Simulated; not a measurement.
# Electron bands of TiNCl, by shell

TiNCl (space group Pmmn, No. 59); a = 3.258 Å, b = 3.937 Å and c = 7.803 Å. Computed with LDA (a plane-wave cutoff of 420 eV and 12 × 8 × 4 k-points). The size of the dots shows how much of each state lies on each shell, as shares of the weight projected on atoms.

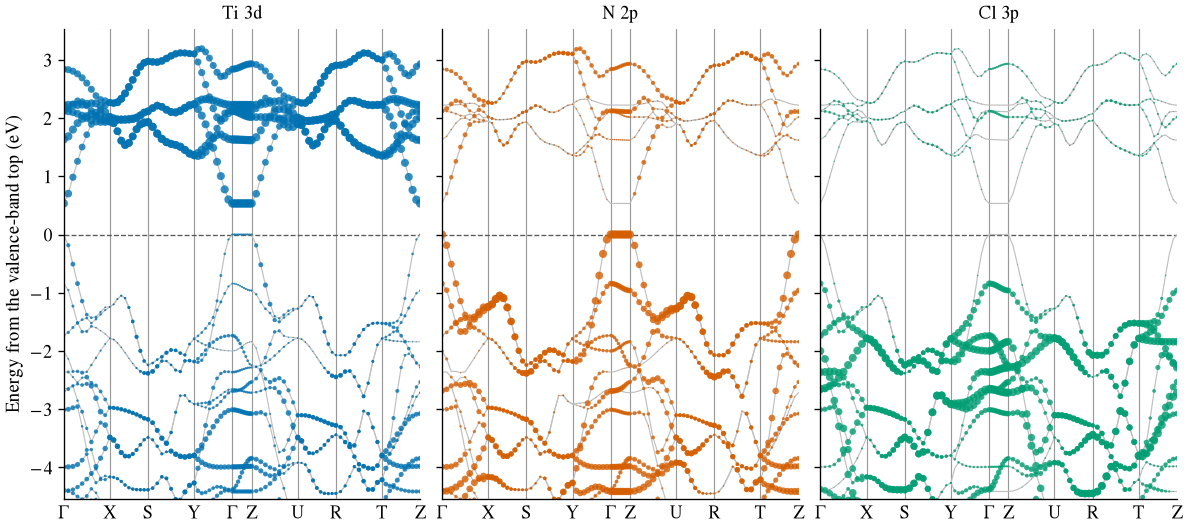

At the valence-band top, at Γ and Z, 93 % of the weight lies on N 2p and 7 % on Ti 3d. At the conduction-band bottom, at Γ and Z, nearly all of the weight lies on Ti 3d. Both band edges lie at Γ and Z on this path. The smallest gap on the path, 0.53 eV, is a vertical one to within 0.01 eV. Gaps from LDA tend to fall short of measured ones, often by a third or more.

Run time: 12 s on 4 threads of Arm Neoverse V2, shared host (SCF and bands, LDA, TiNCl, 6 atoms, k-mesh 12×8×4, cutoff 420 eV).
